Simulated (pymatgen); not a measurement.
# Reading strain from powder lines: Li₃Pb

Li₃Pb, tetragonal, space group I4/mmm (No. 139); a = 4.671 Å and c = 6.689 Å (computed by DFT). Kinematic patterns for Cu Kα radiation (1.5418 Å), computed for this cell and for copies with all axes scaled by +1.0 % and +2.0 %.

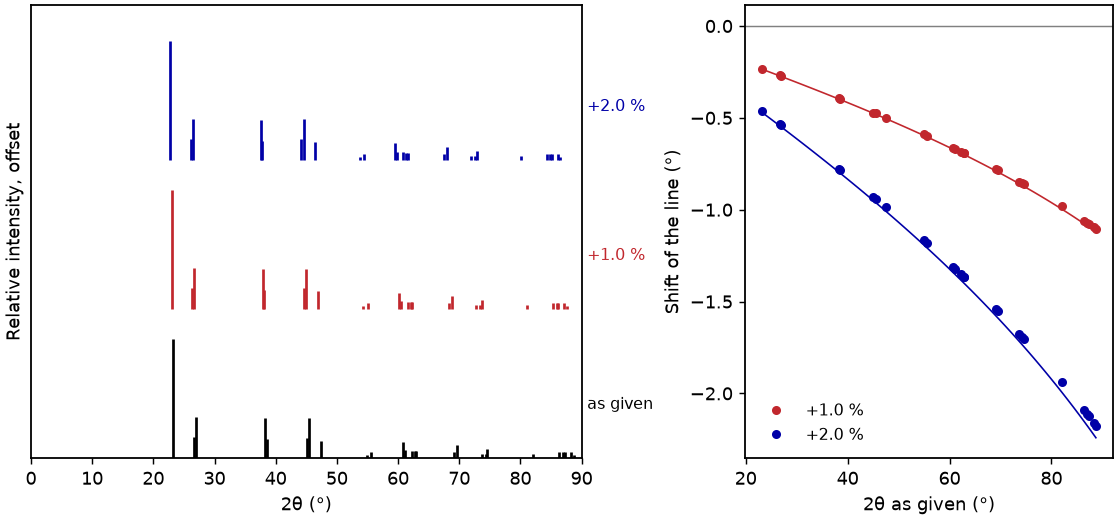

When every axis grows by 2.0 %, (101) at 23.23° moves by −0.46° and (402) at 88.73° by −2.18°. Differentiating Bragg's law gives Δ(2θ) = −2 tan θ · Δd/d (the curves on the right), so the same strain shifts lines at high angles most. That's why lattice constants are best taken from them. The structure is taken as given: this run doesn't tell whether it is the form that the compound takes at room conditions.

Measured cost of the runs behind these results (pymatgen, X-ray powder pattern, Li3Pb): 3 runs, 1.5 s each, on 1 thread of Arm Neoverse V1, shared host.
